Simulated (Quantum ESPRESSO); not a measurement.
# CaF2 (Fm-3m): a volume series of phonon spectra

Which modes of CaF2 drive its thermal expansion?

Measurements to reproduce:
- heat capacity C_P per formula unit 68.7 J/mol/K near room temperature (given in “High-Throughput Prediction of Finite-Temperature Properties using the Quasi-Harmonic Approximation”, 2016, arXiv:1603.06924)

Main program and level: Quantum ESPRESSO 7.5; DFT LDA, scalar-relativistic, plane waves, GBRV ultrasoft pseudopotentials.

## 1. The structure

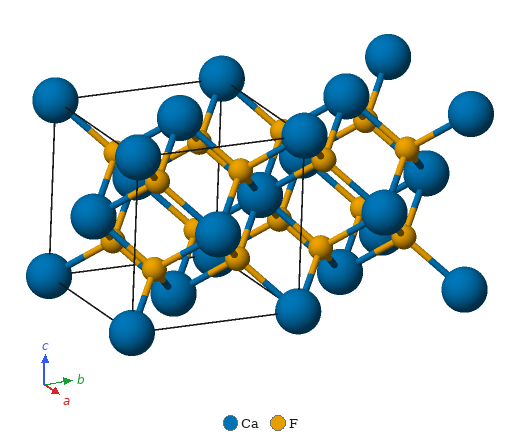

Start, viewed slightly off an axis; calcium blue, fluorine orange. 1×2×1 cells are drawn. This picture shows the conventional cell, with its axes. Some periodic images of atoms are drawn too.

## 2. A first coarse run

A cheap single point shows whether the cell is a metal or an insulator and how far it is from rest; that sets the k-mesh and the occupations of what follows.

Input file probe.in:

```
&control
   calculation = 'scf'
   prefix = 'x'
   outdir = './tmp'
   pseudo_dir = './pseudo'
   tprnfor = .true.
   tstress = .true.
   verbosity = 'high'
/
&system
   ibrav = 0
   nat = 3
   ntyp = 2
   ecutwfc = 45.0
   ecutrho = 270.0
   occupations = 'smearing'
   smearing = 'gaussian'
   degauss = 0.01
/
&electrons
   conv_thr = 1.0d-07
   mixing_beta = 0.7
   electron_maxstep = 100
/
ATOMIC_SPECIES
 Ca     40.0780  Ca.upf
 F      18.9984  F.upf
CELL_PARAMETERS angstrom
     0.000000000    2.731000000    2.731000000
     2.731000000    0.000000000    2.731000000
     2.731000000    2.731000000    0.000000000
ATOMIC_POSITIONS crystal
 Ca     0.000000000   0.000000000   0.000000000
 F      0.250000000   0.250000000   0.250000000
 F      0.750000000   0.750000000   0.750000000
K_POINTS automatic
 6 6 6 0 0 0
```

Run with:

```sh
$ OMP_NUM_THREADS=1 mpirun -n 8 pw.x -nk 8 -in probe.in > probe.out
```

What it wrote:

```text
Program PWSCF v.7.5

     This program is part of the open-source Quantum ESPRESSO suite
     for quantum simulation of materials; please cite
         "P. Giannozzi et al., J. Phys.:Condens. Matter 21 395502 (2009);
         "P. Giannozzi et al., J. Phys.:Condens. Matter 29 465901 (2017);
         "P. Giannozzi et al., J. Chem. Phys. 152 154105 (2020);
     in publications or presentations arising from this work. More details at

     Message from routine setup:
     using ibrav=0 with symmetry is DISCOURAGED, use correct ibrav instead

     G-vector sticks info
     --------------------
     sticks:   dense  smooth     PW     G-vecs:    dense   smooth      PW
     Sum        1003     661    199                20539    11191    1917

     Using Slab Decomposition

     bravais-lattice index     =            0
     lattice parameter (alat)  =       7.2985  a.u.
     unit-cell volume          =     274.9107 (a.u.)^3
     number of atoms/cell      =            3
     number of atomic types    =            2
     number of electrons       =        24.00
     number of Kohn-Sham states=           16
     kinetic-energy cutoff     =      45.0000  Ry
     charge density cutoff     =     270.0000  Ry
     scf convergence threshold =      1.0E-07
     mixing beta               =       0.7000
     number of iterations used =            8  plain     mixing
     Exchange-correlation=  SLA  PZ   NOGX NOGC
                           (   1   1   0   0   0   0   0)

     celldm(1)=   7.298533  celldm(2)=   0.000000  celldm(3)=   0.000000
     celldm(4)=   0.000000  celldm(5)=   0.000000  celldm(6)=   0.000000

     crystal axes: (cart. coord. in units of alat)
               a(1) = (   0.000000   0.707107   0.707107 )
               a(2) = (   0.707107   0.000000   0.707107 )
               a(3) = (   0.707107   0.707107   0.000000 )

     reciprocal axes: (cart. coord. in units 2 pi/alat)
               b(1) = ( -0.707107  0.707107  0.707107 )
               b(2) = (  0.707107 -0.707107  0.707107 )
               b(3) = (  0.707107  0.707107 -0.707107 )

     PseudoPot. # 1 for Ca read from file:
     ./pseudo/Ca.upf
     Pseudo is Ultrasoft + core correction, Zval = 10.0
     Using radial grid of  845 points,  6 beta functions with:
                l(1) =   0
                l(2) =   0
                l(3) =   1
                l(4) =   1
                l(5) =   2
                l(6) =   2
     Q(r) pseudized with  8 coefficients,  rinner =    1.500   1.500   1.500
                                                       1.500   1.500

     PseudoPot. # 2 for F  read from file:
     ./pseudo/F.upf
     Pseudo is Ultrasoft, Zval =  7.0
     Using radial grid of  799 points,  4 beta functions with:
                l(1) =   0
                l(2) =   0
                l(3) =   1
                l(4) =   1
     Q(r) pseudized with  8 coefficients,  rinner =    0.950   0.950   0.950

     atomic species   valence    mass     pseudopotential
     Ca               10.00    40.07800     Ca( 1.00)
     F                 7.00    18.99840     F ( 1.00)

     48 Sym. Ops., with inversion, found

                                    s                        frac. trans.

      isym =  1     identity

 cryst.   s( 1) = (     1          0          0      )
                  (     0          1          0      )
                  (     0          0          1      )

 cart.    s( 1) = (  1.0000000 -0.0000000  0.0000000 )
                  ( -0.0000000  1.0000000  0.0000000 )
                  ( -0.0000000  0.0000000  1.0000000 )

      isym =  2     180 deg rotation - cart. axis [0,0,1]

 cryst.   s( 2) = (     0          1         -1      )
                  (     1          0         -1      )
                  (     0          0         -1      )

 cart.    s( 2) = ( -1.0000000  0.0000000  0.0000000 )
                  (  0.0000000 -1.0000000  0.0000000 )
                  (  0.0000000 -0.0000000  1.0000000 )

      isym =  3     180 deg rotation - cart. axis [0,1,0]

 cryst.   s( 3) = (     0         -1          1      )
                  (     0         -1          0      )
                  (     1         -1          0      )

 cart.    s( 3) = ( -1.0000000 -0.0000000 -0.0000000 )
                  (  0.0000000  1.0000000 -0.0000000 )
                  (  0.0000000  0.0000000 -1.0000000 )

      isym =  4     180 deg rotation - cart. axis [1,0,0]

 cryst.   s( 4) = (    -1          0          0      )
                  (    -1          0          1      )
                  (    -1          1          0      )

 cart.    s( 4) = (  1.0000000  0.0000000 -0.0000000 )
                  ( -0.0000000 -1.0000000 -0.0000000 )
                  ( -0.0000000 -0.0000000 -1.0000000 )

      isym =  5     180 deg rotation - cart. axis [1,1,0]

 cryst.   s( 5) = (    -1          0          1      )
[...]
cart.    s( 5) = ( -0.0000000  1.0000000 -0.0000000 )
[...]
isym =  6     180 deg rotation - cart. axis [1,-1,0]

 cryst.   s( 6) = (     0         -1          0      )
[...]
cart.    s( 6) = (  0.0000000 -1.0000000 -0.0000000 )
[...]
isym =  7      90 deg rotation - cart. axis [0,0,-1]

 cryst.   s( 7) = (     0          1          0      )
[...]
cart.    s( 7) = (  0.0000000  1.0000000  0.0000000 )
[...]
isym =  8      90 deg rotation - cart. axis [0,0,1]

 cryst.   s( 8) = (     1          0         -1      )
[...]
cart.    s( 8) = ( -0.0000000 -1.0000000  0.0000000 )
[...]
isym =  9     180 deg rotation - cart. axis [1,0,1]

 cryst.   s( 9) = (    -1          1          0      )
[...]
cart.    s( 9) = (  0.0000000  0.0000000  1.0000000 )
[...]
isym = 10     180 deg rotation - cart. axis [-1,0,1]

 cryst.   s(10) = (     0          0         -1      )
[...]
cart.    s(10) = ( -0.0000000  0.0000000 -1.0000000 )
[...]
isym = 11      90 deg rotation - cart. axis [0,1,0]

 cryst.   s(11) = (     0          0          1      )
[...]
cart.    s(11) = ( -0.0000000 -0.0000000  1.0000000 )
[...]
isym = 12      90 deg rotation - cart. axis [0,-1,0]

 cryst.   s(12) = (     1         -1          0      )
[...]
cart.    s(12) = (  0.0000000 -0.0000000 -1.0000000 )
[...]
isym = 13     180 deg rotation - cart. axis [0,1,1]

[...]
occupation numbers
     1.0000   1.0000   1.0000   1.0000   1.0000   1.0000   1.0000   1.0000
     1.0000   1.0000   1.0000   1.0000   0.0000   0.0000   0.0000   0.0000

          k =-0.3536-0.3536 0.3536 (  1404 PWs)   bands (ev):

   -32.5379 -16.7710 -16.2482 -13.8036 -13.8036 -13.2111   1.3788   1.3788
     1.6058   1.6586   2.0827   2.0827  12.2033  12.2033  12.5921  13.2399

     occupation numbers
     1.0000   1.0000   1.0000   1.0000   1.0000   1.0000   1.0000   1.0000
     1.0000   1.0000   1.0000   1.0000   0.0000   0.0000   0.0000   0.0000

          k = 0.2357 0.0000-0.0000 (  1391 PWs)   bands (ev):

[...]
occupation numbers
[...]
k = 0.3536 0.1179-0.1179 (  1400 PWs)   bands (ev):

[...]
occupation numbers
[...]
k =-0.2357-0.4714 0.4714 (  1411 PWs)   bands (ev):

[...]
occupation numbers
[...]
k =-0.1179-0.3536 0.3536 (  1407 PWs)   bands (ev):

[...]
occupation numbers
[...]
k = 0.0000-0.2357 0.2357 (  1380 PWs)   bands (ev):

[...]
occupation numbers
[...]
k = 0.4714 0.0000-0.0000 (  1379 PWs)   bands (ev):

[...]
occupation numbers
[...]
k =-0.1179-0.5893 0.5893 (  1402 PWs)   bands (ev):

[...]
occupation numbers
[...]
k =-0.0000-0.4714 0.4714 (  1420 PWs)   bands (ev):

[...]
occupation numbers
[...]
k =-0.7071 0.0000 0.0000 (  1388 PWs)   bands (ev):

[...]
occupation numbers
[...]
k =-0.2357-0.4714 0.7071 (  1392 PWs)   bands (ev):

[...]
occupation numbers
[...]
k =-0.1179-0.3536 0.5893 (  1404 PWs)   bands (ev):

   -32.5288 -16.6571 -16.5334 -13.8502 -13.4805 -13.3460   0.7819   0.8164
     1.7416   1.9115   2.5903   2.6432  11.2653  12.4848  12.7518  12.9770

     occupation numbers
     1.0000   1.0000   1.0000   1.0000   1.0000   1.0000   1.0000   1.0000
     1.0000   1.0000   1.0000   1.0000   0.0000   0.0000   0.0000   0.0000

          k =-0.7071 0.2357 0.0000 (  1404 PWs)   bands (ev):

   -32.5258 -16.8124 -16.3910 -13.8737 -13.6044 -13.1952   0.3980   0.9658
     1.5530   2.2058   2.6217   2.8726  11.0503  12.5456  12.7010  13.1314

     occupation numbers
     1.0000   1.0000   1.0000   1.0000   1.0000   1.0000   1.0000   1.0000
     1.0000   1.0000   1.0000   1.0000   0.0000   0.0000   0.0000   0.0000

     the Fermi energy is     6.2297 ev

!    total energy              =    -172.58970944 Ry
     estimated scf accuracy    <       0.00000009 Ry
     smearing contrib. (-TS)   =      -0.00000000 Ry
     internal energy E=F+TS    =    -172.58970944 Ry

     The total energy is F=E-TS. E is the sum of the following terms:
     one-electron contribution =     -68.35901118 Ry
     hartree contribution      =      46.03781992 Ry
     xc contribution           =     -30.21654082 Ry
     ewald contribution        =    -120.05197736 Ry

     convergence has been achieved in   7 iterations

     Forces acting on atoms (cartesian axes, Ry/au):

     atom    1 type  1   force =     0.00000000    0.00000000    0.00000000
     atom    2 type  2   force =     0.00000000   -0.00000000    0.00000000
     atom    3 type  2   force =    -0.00000000    0.00000000    0.00000000
     The non-local contrib.  to forces
     atom    1 type  1   force =     0.00000000    0.00000000   -0.00000000
     atom    2 type  2   force =    -0.00000000   -0.00000000    0.00000000
     atom    3 type  2   force =     0.00000000    0.00000000    0.00000000
     The ionic contribution  to forces
     atom    1 type  1   force =     0.00000000    0.00000000    0.00000000
     atom    2 type  2   force =     0.00000000    0.00000000    0.00000000
     atom    3 type  2   force =    -0.00000000    0.00000000    0.00000000
     The local contribution  to forces
     atom    1 type  1   force =     0.00000000   -0.00000000   -0.00000000
     atom    2 type  2   force =    -0.00000000   -0.00000000   -0.00000000
     atom    3 type  2   force =    -0.00000000   -0.00000000   -0.00000000
     The core correction contribution to forces
     atom    1 type  1   force =    -0.00000000    0.00000000   -0.00000000
     atom    2 type  2   force =     0.00000000    0.00000000    0.00000000
     atom    3 type  2   force =     0.00000000    0.00000000    0.00000000
     The Hubbard contrib.    to forces
     atom    1 type  1   force =     0.00000000    0.00000000    0.00000000
     atom    2 type  2   force =     0.00000000    0.00000000    0.00000000
     atom    3 type  2   force =     0.00000000    0.00000000    0.00000000
     The SCF correction term to forces
     atom    1 type  1   force =     0.00000000   -0.00000000   -0.00000000
     atom    2 type  2   force =    -0.00000000    0.00000000    0.00000000
     atom    3 type  2   force =     0.00000000   -0.00000000   -0.00000000

     Total force =     0.000000     Total SCF correction =     0.000000

     Computing stress (Cartesian axis) and pressure

          total   stress  (Ry/bohr**3)                   (kbar)     P=      -63.92
  -0.00043455   0.00000000  -0.00000000          -63.92        0.00       -0.00
   0.00000000  -0.00043455   0.00000000            0.00      -63.92        0.00
  -0.00000000   0.00000000  -0.00043455           -0.00        0.00      -63.92

     kinetic stress (kbar)  19974.98     -0.00     -0.00
                               -0.00  19974.98      0.00
                                0.00      0.00  19974.98

     local   stress (kbar)  -5103.14     -0.00      0.00
                               -0.00  -5103.14     -0.00
                                0.00     -0.00  -5103.14

     nonloc. stress (kbar)   3252.45      0.00     -0.00
                               -0.00   3252.45      0.00
                               -0.00     -0.00   3252.45

     hartree stress (kbar)   8211.63     -0.00     -0.00
                               -0.00   8211.63     -0.00
                               -0.00     -0.00   8211.63

     exc-cor stress (kbar)  -4071.20      0.00      0.00
                                0.00  -4071.20      0.00
                                0.00      0.00  -4071.20

     corecor stress (kbar)   -915.32     -0.00     -0.00
                               -0.00   -915.32     -0.00
                               -0.00     -0.00   -915.32

     ewald   stress (kbar) -21413.32      0.00     -0.00
                                0.00 -21413.32      0.00
                               -0.00      0.00 -21413.32

     hubbard stress (kbar)      0.00      0.00      0.00
                                0.00      0.00      0.00
                                0.00      0.00      0.00

     DFT-D   stress (kbar)      0.00      0.00      0.00
[...]
XDM     stress (kbar)      0.00      0.00      0.00
[...]
dft-nl  stress (kbar)      0.00      0.00      0.00
                                0.00      0.00      0.00
                                0.00      0.00      0.00

     TS-vdW  stress (kbar)      0.00      0.00      0.00
                                0.00      0.00      0.00
                                0.00      0.00      0.00

     MDB     stress (kbar)      0.00      0.00      0.00
                                0.00      0.00      0.00
                                0.00      0.00      0.00

     3D-RISM stress (kbar)      0.00      0.00      0.00
                                0.00      0.00      0.00
                                0.00      0.00      0.00

     Writing all to output data dir ./tmp/x.save/ :
     XML data file, charge density, pseudopotentials, collected wavefunctions

   JOB DONE.
```

The job ended after 1.4 s (8 MPI ranks of Arm Neoverse V2, shared host; 11 s of CPU time).

This step gave:

```yaml
volume_per_atom: 13.58 Å³
pressure: -6.392 GPa
gap_on_the_k_mesh: 6.903 eV
```

The start is under -6.4 GPa at this level and looks like an insulator or semiconductor on this mesh.

(Continued in part 2 of 8.)

[Logs are printed without paths, hosts, clocks, repeated set-up lines and the standing remarks that a program may print on its own settings, such as how far it seeks lower states.]

[Hosts, paths, dates, database ids (printed as entryN), source tags and the programs' standing remarks are cut or masked in the printed files.]

[A step with changed settings may run another functional than the one named; its input shows which.]

[Of the runs on displaced cells, only some may be shown.]
